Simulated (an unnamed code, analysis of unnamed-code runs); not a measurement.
**How often does O try the jump in SnO2 (P4_2/mnm)?**

Aim: the prefactor of a hop in SnO2 (P4_2/mnm) (V_O hop (2.9 Å), charge 0) from the modes of the moving atom at the start and at the top of a path found beforehand. Model: a cell of 72 host atoms with 1 O taken out.

Program: the unnamed code. Level of theory: plane-wave PAW DFT, PBEsol; finite-difference force constants of the moving atom alone. Results are calculated unless marked as measured.

## (1) The structure

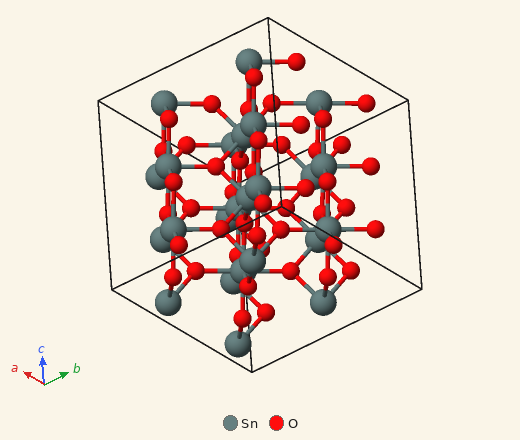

Start, viewed from a free direction; tin teal, oxygen red.

The cell holds 71 atoms: 24 Sn and 47 O. Its edges and angles: a = 9.537 Å, b = 9.537 Å, c = 9.637 Å, α = 90.0°, β = 90.0°, γ = 90.0°. It derives from SnO2 (space group P4_2/mnm). Nearest the centre at fractional (0.375, 0.472, 0.417): Sn61 at 1.44 Å, O12 at 1.45 Å, O44 at 2.36 Å, Sn7 at 2.58 Å, Sn67 at 2.68 Å, O18 at 2.68 Å, O22 at 2.72 Å, O28 at 2.80 Å.

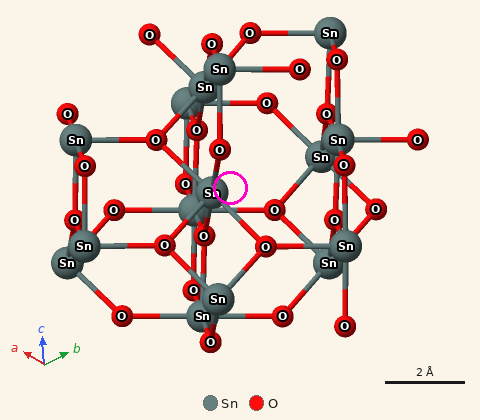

The atoms within 5 Å of the centre. A ring marks the middle of the ideal hop wherever no atom is near it.

The cell's shortest repeat is 9.5 Å.

## (2) Vibrations of the moving atom at the start point

Harmonic transition-state theory takes the prefactor from the modes at the minimum and at the top. Only the moving atom is displaced, by 0.02 Å, which takes six displaced runs and a reference; the host's atoms are held.

Input file q0.start.modes/input.yaml:

```yaml
crystal:
  lattice:
    - [9.53680188, 0.0, 0.0]
    - [0.0, 9.53680188, 0.0]
    - [0.0, 0.0, 9.63728464]
  atoms:
    - { symbol: Sn, position: [0.24964255, 0.25022055, 0.16658076] }
    - { symbol: Sn, position: [0.00024251, 0.00013423, -6.159e-05] }
    - { symbol: O, position: [0.09642334, 0.40305553, 0.16602338] }
    - { symbol: O, position: [0.40240941, 0.0965756, 0.16758625] }
    - { symbol: O, position: [0.15342885, 0.15277965, -0.00011625] }
    - { symbol: O, position: [0.34770206, 0.34625641, 0.00029868] }
    - { symbol: Sn, position: [0.24853704, 0.24794758, 0.50002184] }
    - { symbol: Sn, position: [-0.00011846, 0.00031893, 0.33288217] }
    - { symbol: O, position: [0.0960197, 0.40197429, 0.49994174] }
    - { symbol: O, position: [0.40264082, 0.09587814, 0.49998187] }
    - { symbol: O, position: [0.15271828, 0.15234044, 0.33295418] }
    - { symbol: O, position: [0.34407621, 0.34824558, 0.33486901] }
    - { symbol: Sn, position: [0.24984467, 0.25058177, 0.83360839] }
    - { symbol: Sn, position: [-4.66e-06, 0.00051052, 0.66703081] }
    - { symbol: O, position: [0.09646901, 0.40322659, 0.8340078] }
    - { symbol: O, position: [0.40299501, 0.09734181, 0.83241063] }
    - { symbol: O, position: [0.15292932, 0.1523736, 0.66716575] }
    - { symbol: O, position: [0.34387426, 0.34897088, 0.66514882] }
    - { symbol: Sn, position: [0.2504708, 0.75005825, 0.16597631] }
    - { symbol: Sn, position: [-0.00078643, 0.50079874, -2.913e-05] }
    - { symbol: O, position: [0.09747111, 0.90294917, 0.16724927] }
    - { symbol: O, position: [0.40333736, 0.59802346, 0.16506808] }
    - { symbol: O, position: [0.15221676, 0.65370387, 5.366e-05] }
    - { symbol: O, position: [0.34658122, 0.84815371, -8.936e-05] }
    - { symbol: Sn, position: [0.24977586, 0.75058219, 0.49997599] }
    - { symbol: Sn, position: [-4.662e-05, 0.49913205, 0.33324467] }
    - { symbol: O, position: [0.09777028, 0.90256754, 0.49997652] }
    - { symbol: O, position: [0.15704548, 0.6495102, 0.33373504] }
    - { symbol: O, position: [0.35153731, 0.84270126, 0.33409787] }
    - { symbol: Sn, position: [0.25023872, 0.74989742, 0.83399357] }
    - { symbol: Sn, position: [-9.876e-05, 0.49898419, 0.66662413] }
    - { symbol: O, position: [0.09739491, 0.90288323, 0.83268882] }
    - { symbol: O, position: [0.40230429, 0.59708381, 0.83488684] }
    - { symbol: O, position: [0.15762739, 0.64880056, 0.66585893] }
    - { symbol: O, position: [0.35079615, 0.84332724, 0.66622162] }
    - { symbol: Sn, position: [0.74945119, 0.25100795, 0.16665329] }
    - { symbol: Sn, position: [0.49952126, 0.00113404, -7.249e-05] }
    - { symbol: O, position: [0.59581545, 0.40462854, 0.16926789] }
    - { symbol: O, position: [0.90303577, 0.09742898, 0.16613365] }
    - { symbol: O, position: [0.65145319, 0.15543117, -2.247e-05] }
    - { symbol: O, position: [0.84489198, 0.34888688, -0.0001094] }
    - { symbol: Sn, position: [0.75097439, 0.24934824, 0.49993126] }
    - { symbol: Sn, position: [0.50135254, 0.00042741, 0.33329332] }
    - { symbol: O, position: [0.59713618, 0.40322867, 0.49990421] }
    - { symbol: O, position: [0.9037857, 0.09658202, 0.49992512] }
    - { symbol: O, position: [0.65363936, 0.15313759, 0.3329463] }
    - { symbol: O, position: [0.84692867, 0.34697382, 0.33316144] }
    - { symbol: Sn, position: [0.74927123, 0.25096099, 0.83320918] }
    - { symbol: Sn, position: [0.50119308, 0.00041169, 0.66667464] }
    - { symbol: O, position: [0.5956749, 0.40459669, 0.83050318] }
    - { symbol: O, position: [0.90292633, 0.09738505, 0.83372997] }
    - { symbol: O, position: [0.65339381, 0.15337814, 0.66672591] }
    - { symbol: O, position: [0.84715788, 0.34671701, 0.66691392] }
    - { symbol: Sn, position: [0.7497784, 0.75051616, 0.16625644] }
    - { symbol: Sn, position: [0.50112744, 0.49919905, -0.00010043] }
    - { symbol: O, position: [0.59710742, 0.90389702, 0.16589406] }
    - { symbol: O, position: [0.90304188, 0.59734697, 0.16750208] }
    - { symbol: O, position: [0.6541262, 0.65261613, -0.0003853] }
    - { symbol: O, position: [0.84755342, 0.84697916, -1.448e-05] }
    - { symbol: Sn, position: [0.75242473, 0.75182218, 0.49988603] }
    - { symbol: Sn, position: [0.49785348, 0.50226911, 0.33486385] }
    - { symbol: O, position: [0.5983227, 0.90429335, 0.49997533] }
    - { symbol: O, position: [0.90452833, 0.5977201, 0.49991608] }
    - { symbol: O, position: [0.65135508, 0.65651758, 0.33474915] }
    - { symbol: O, position: [0.8479615, 0.8474106, 0.33271996] }
    - { symbol: Sn, position: [0.7501226, 0.75070827, 0.83333177] }
    - { symbol: Sn, position: [0.4978806, 0.50273116, 0.66486729] }
    - { symbol: O, position: [0.59721976, 0.90387435, 0.83385824] }
    - { symbol: O, position: [0.9037687, 0.59794756, 0.83233398] }
    - { symbol: O, position: [0.65218128, 0.65629002, 0.66504887] }
    - { symbol: O, position: [0.84802222, 0.84766188, 0.66695671] }
  symmetry: { detect: false }
basis:
  ecutwfc: 420
  xc_grid: 2
hamiltonian:
  xc: pbesol
kpoints:
  mp_grid: { grid: [1, 1, 1], shift: [0.25, 0.25, 0.25] }
scf:
  occupations: { method: fixed }
  max_iter: 150
phonons:
  supercell: [1, 1, 1]
  displaced_sites: [11]
  amplitude: 0.02
```

Command:

```
$ dft run input.yaml --threads 4 --pin off --max-ram 14131MiB --backend cpu --events-out ev --progress --plain --runs-dir out
```

Numbers of over 12 decimals in the logs are rounded to 6 here.

Log:

```text
[... repeated set-up lines and file paths are left out, and long positions are rounded to six places ...]
Engine: dft, aarch64-unknown-linux-gnu
Pseudopotentials: kind: paw
Pseudopotential: Sn, paw, valence charge 14, recommended cutoff 420 eV (normal), Sn.paw
Pseudopotential: O, paw, valence charge 6, recommended cutoff 420 eV (normal), O.paw
Functional definition: PBEsol
  exchange = pbesol_x
  correlation = pbesol_c
Crystal: 71 atoms, lattice volume = 876.517 Å³
Basis set: ecut = 420 eV, 17113 PW (Γ), exchange–correlation on 128×128×144 points (8 copies of the dense FFT grid, shifted against one another)
Bands: 380, of which v1, the nominal top of the filled ones, is band 309 counted from 1 (308 counted from 0)
Symmetry: 1 space group operations
k-points: 1
Non-local potential: Sn, projectors of the file, l = 0: 2, l = 1: 2, l = 2: 2, l = 3: 2
Non-local potential: O, projectors of the file, l = 0: 2, l = 1: 2, l = 2: 1
PAW form: soft (Blöchl's): semilocal exchange-correlation on the pseudo side does not see the compensation charge
PAW frozen core: Sn, regenerated for the run's functional, and the local potential with it (the file was generated under x = pbe(κ = 0.804, μ = 0.219515), c = pbe(β = 0.066725))
PAW frozen core: O, regenerated for the run's functional, and the local potential with it (the file was generated under x = pbe(κ = 0.804, μ = 0.219515), c = pbe(β = 0.066725))
PAW one-centre angular grid: Sn, 590 points (default); XC on 64 Gauss nodes
PAW one-centre angular grid: O, 110 points (default); XC on 64 Gauss nodes
Initial density: superposition of atomic densities (neutral atoms: chi_scale 0, normalization atom), corrected by the library's trained network
Initial wavefunctions: pseudopotential atomic-orbital guess
Functional: x = pbesol(κ = 0.804, μ = 0.123457), c = pbesol(β = 0.046)
SCF iter   1: F=—  HF=-169155.081473 eV  |F-HF|=—  |Δ(HF+E_count)|=         —  Δρ=1.64e-2  dr2=2.01e0  ethr=1.77e-3  ⟨swp⟩=4.0  Hψ=1368  notcnv=0  defer=68
preconditioner: auto → Resta (q_TF=auto, 2.574 Å⁻¹)  ε∞=3.6  [insulator: Δε(μ)=1.478 eV  Ē_g=19.272 eV  n_scr=250 (ndim 8)  ℏωp=31.2 eV  f_vac=0.029  ε∞_Penn≈3.6]
SCF iter   2: F=—  HF=-169154.541831 eV  |F-HF|=—  |Δ(HF+E_count)|=   5.40e-1  Δρ=3.03e-3  dr2=3.69e-2  ethr=3.25e-4  ⟨swp⟩=2.0  Hψ=561  notcnv=0  defer=69
SCF iter   3: F=—  HF=-169154.536946 eV  |F-HF|=—  |Δ(HF+E_count)|=   4.88e-3  Δρ=1.36e-3  dr2=9.63e-3  ethr=5.98e-6  ⟨swp⟩=2.0  Hψ=627  notcnv=0  defer=69
SCF iter   4: F=—  HF=-169154.537133 eV  |F-HF|=—  |Δ(HF+E_count)|=   1.87e-4  Δρ=5.49e-4  dr2=2.06e-3  ethr=1.56e-6  ⟨swp⟩=2.0  Hψ=380  notcnv=0  defer=69
SCF iter   5: F=—  HF=-169154.537130 eV  |F-HF|=—  |Δ(HF+E_count)|=   3.23e-6  Δρ=2.22e-4  dr2=4.23e-4  ethr=3.34e-7  ⟨swp⟩=2.0  Hψ=499  notcnv=0  defer=68
SCF iter   6: F=—  HF=-169154.537083 eV  |F-HF|=—  |Δ(HF+E_count)|=   4.65e-5  Δρ=4.88e-5  dr2=1.71e-5  ethr=6.85e-8  ⟨swp⟩=2.0  Hψ=453  notcnv=0  defer=64
SCF iter   7: F=—  HF=-169154.538143 eV  |F-HF|=—  |Δ(HF+E_count)|=   1.06e-3  Δρ=2.96e-5  dr2=6.58e-6  ethr=2.77e-9  ⟨swp⟩=2.0  Hψ=505  notcnv=0  defer=64
SCF iter   8: F=—  HF=-169154.538143 eV  |F-HF|=—  |Δ(HF+E_count)|=   7.75e-7  Δρ=5.67e-6  dr2=2.89e-7  ethr=1.06e-9  ⟨swp⟩=2.0  Hψ=493  notcnv=0  defer=64
SCF iter   9: F=—  HF=-169154.538143 eV  |F-HF|=—  |Δ(HF+E_count)|=   9.24e-8  Δρ=2.50e-6  dr2=5.35e-8  ethr=4.68e-11  ⟨swp⟩=2.0  Hψ=498  notcnv=0  defer=64
SCF iter  10: F=—  HF=-169154.538143 eV  |F-HF|=—  |Δ(HF+E_count)|=   5.79e-9  Δρ=1.82e-6  dr2=2.60e-8  ethr=8.66e-12  ⟨swp⟩=2.0  Hψ=623  notcnv=0  defer=64
[...]
SCF 1 converged in 12 iterations: F = -169154.538143 eV  dr2 = 2.29e-10
  greatest PAW one-centre occupation: 0.997 electrons in one spin orbital (limit 2), on the Sn atom at site 13 (counted from 0), in its partial waves of l = 2
Initial density: handed on by an earlier stage of this run
Initial wavefunctions: those handed on with the density
[...]
SCF 2 converged in 10 iterations: F = -169154.535663 eV  dr2 = 4.53e-11
[...]
SCF 3 converged in 7 iterations: F = -169154.535743 eV  dr2 = 1.67e-11
[...]
SCF 4 converged in 10 iterations: F = -169154.535748 eV  dr2 = 4.13e-11
[...]
SCF 5 converged in 7 iterations: F = -169154.535866 eV  dr2 = 1.99e-11
[...]
SCF iter   8: F=—  HF=-169154.535202 eV  |F-HF|=—  |Δ(HF+E_count)|=   2.62e-9  Δρ=4.60e-7  dr2=1.61e-9  ethr=1.00e-12  ⟨swp⟩=2.0  Hψ=481  notcnv=0  defer=64
SCF iter   9: F=-169154.535202 eV  HF=-169154.535202 eV  |F-HF|=2.91e-11  |Δ(HF+E_count)|=  1.46e-10  Δρ=8.74e-8  dr2=4.99e-11  ethr=1.00e-12  ⟨swp⟩=4.0  Hψ=1319  notcnv=0
SCF 6 converged in 9 iterations: F = -169154.535202 eV  dr2 = 4.99e-11
iter 1 solved again at ethr=8.88e-10 eV; its pass at ethr=3.10e-3 eV (dr2=5.49e-6 eV) is discarded
SCF iter   1: F=—  HF=-169154.535735 eV  |F-HF|=—  |Δ(HF+E_count)|=         —  Δρ=5.56e-5  dr2=3.29e-6  ethr=8.88e-10  ⟨swp⟩=3.0  Hψ=1394  notcnv=0  defer=64
SCF iter   2: F=—  HF=-169154.535335 eV  |F-HF|=—  |Δ(HF+E_count)|=   4.00e-4  Δρ=2.78e-5  dr2=7.88e-7  ethr=5.32e-10  ⟨swp⟩=2.0  Hψ=499  notcnv=0  defer=64
SCF iter   3: F=—  HF=-169154.535335 eV  |F-HF|=—  |Δ(HF+E_count)|=   1.99e-7  Δρ=9.82e-6  dr2=2.19e-7  ethr=1.28e-10  ⟨swp⟩=2.0  Hψ=499  notcnv=0  defer=64
SCF iter   4: F=—  HF=-169154.535335 eV  |F-HF|=—  |Δ(HF+E_count)|=   3.06e-9  Δρ=9.39e-7  dr2=4.74e-9  ethr=3.55e-11  ⟨swp⟩=2.0  Hψ=499  notcnv=0  defer=64
SCF iter   5: F=—  HF=-169154.535335 eV  |F-HF|=—  |Δ(HF+E_count)|=  6.11e-10  Δρ=5.25e-7  dr2=1.99e-9  ethr=1.00e-12  ⟨swp⟩=2.0  Hψ=619  notcnv=0  defer=64
SCF iter   6: F=—  HF=-169154.535335 eV  |F-HF|=—  |Δ(HF+E_count)|=  1.75e-10  Δρ=1.67e-7  dr2=2.01e-10  ethr=1.00e-12  ⟨swp⟩=2.0  Hψ=428  notcnv=0  defer=64
SCF iter   7: F=-169154.535335 eV  HF=-169154.535335 eV  |F-HF|=0.00e0  |Δ(HF+E_count)|=    0.00e0  Δρ=5.79e-8  dr2=2.39e-11  ethr=1.00e-12  ⟨swp⟩=4.0  Hψ=1144  notcnv=0
SCF 7 converged in 7 iterations: F = -169154.535335 eV  dr2 = 2.39e-11
SCF converged after 12 iterations
Free energy (F): -169154.538143 eV
Harris-Foulkes:  -169154.538143 eV  (|F-HF|=2.91e-11)
Internal energy: -169154.538143 eV  (E = F + TS)
E sigma→0 (E₀):  -169154.538143 eV
Fermi energy:    10.007764 eV
--- Per-component energies (eV) ---
  E_band       = -1686.667378
  E_kinetic    = 12775.984734
  E_local      = -34885.016968  (includes V_loc(G=0)·N_el)
  E_nonlocal   = 1617.026803
  E_hartree    = 18030.348511
  E_xc         = -12453.418798
  E_vxc        = -6648.711860  (∫ρ·V_xc dr)
  E_paw        = -104994.632984  (= ΣΔE_a)
  E_vpaw       = -10606.763898  (= ΣTr[D̂ρ^β])
  E_aug_tail   = 0.116290  (compensation charges beyond the density's cutoff)
  E_ewald      = -49253.440416
  E_core_change = 8.494686  (= ΣΔE_core)
  E_smearing   = -0.000000  (= −TS)
  E_closure    = -0.000000  (closes the sum)
  Σ components = -169154.538143   (vs F -169154.538143, Δ=0.00e0)
--- Forces (eV/Å), atoms counted from 1 ---
  atom   1  Sn     0.00302238    -0.00072403    -0.00196284
  atom   2  Sn     0.00084496    -0.00108092     0.00068709
  [... 4 atoms left out ...]
  atom   7  Sn    -0.00023399     0.00058194     0.00349562
  [... 1 atom left out ...]
  atom   9  O     -0.00064396     0.00134505    -0.00163733
  [... 2 atoms left out ...]
  atom  12  O     -0.00129541    -0.00247285    -0.00334521
  [... 5 atoms left out ...]
  atom  18  O     -0.00187954    -0.00171035     0.00186167
  [... 3 atoms left out ...]
  atom  22  O      0.00030001    -0.00013710    -0.00430569
  [... 2 atoms left out ...]
  atom  25  Sn    -0.01576479     0.01276089     0.00293755
  [... 2 atoms left out ...]
  atom  28  O      0.00518595    -0.00336093     0.00311745
  [... 15 atoms left out ...]
  atom  44  O      0.00631414    -0.00676745     0.00328781
  [... 16 atoms left out ...]
  atom  61  Sn    -0.00570754     0.00822770     0.00259110
  [... 5 atoms left out ...]
  atom  67  Sn    -0.00014424     0.00175565     0.00028103
  [... 4 atoms left out ...]
  max |Σ_I F_I| component: 1.40e-6 eV/Å
--- Band table (eV) ---
  k-point 0: bands = ["-11.9276", "-11.8862", "-11.8787", "-11.8617", [... 372 left out ...] "19.5978", "19.6558", "19.7283", "19.7857"]
--- Phonons: 6 displaced members + reference (amplitude 0.02 Å, Σ member SCF iterations 50) ---
  symmetry images taken by strict's conditions (phonons.symmetry_images: auto; settled by no image being taken that strict refuses)
  force constants formed among 1 of 71 sites (O 11); the other 70 at rest. The modes move the named sites alone.
  the frequencies, the zero-point energy and the sums are of the block with the acoustic sum rule laid on its rows. Row sums over every site: 2.5e-5 eV/Å² at the most
  transpose residual: 1.8e-4 eV/Å²
  largest component of a force at the reference: 3.3e-3 eV/Å on a named site, 1.6e-2 eV/Å on a site at rest
  frequencies among the named sites at Γ of the cell (cm⁻¹): 244.23 492.10 590.24
  unstable modes among the named sites: 0
  frequencies as built, with no sum rule (cm⁻¹): 244.23 492.10 590.24
  zero-point energy: 0.082237 eV/cell   skipped modes (ω ≤ 0): 0
  not written: the harmonic force-constant file, the file of eigenvectors (these modes' are written with the force constants), the density of states and the dispersion, which are of every site
```

Wall time 2.6 min (4 threads of Arm Neoverse V1, shared host); peak memory 1.9 GiB.

This step gave:

| Property | Result |
| --- | --- |
| free energy | -169154.5381 eV |
| frequencies of moving atom | 244.2, 492.1, 590.2 cm⁻¹ (negative: imaginary) |

The three modes are 244, 492 and 590 cm⁻¹: all real, a minimum for this atom with the others held.

(Part 1 of 2 ends here.)

[Logs are printed without paths, hosts, clocks, repeated set-up lines and the standing remarks that a program may print on its own settings, such as how far it seeks lower states.]

[Hosts, paths, dates, database ids (printed as entryN), source tags and the programs' standing remarks are cut or masked in the printed files.]
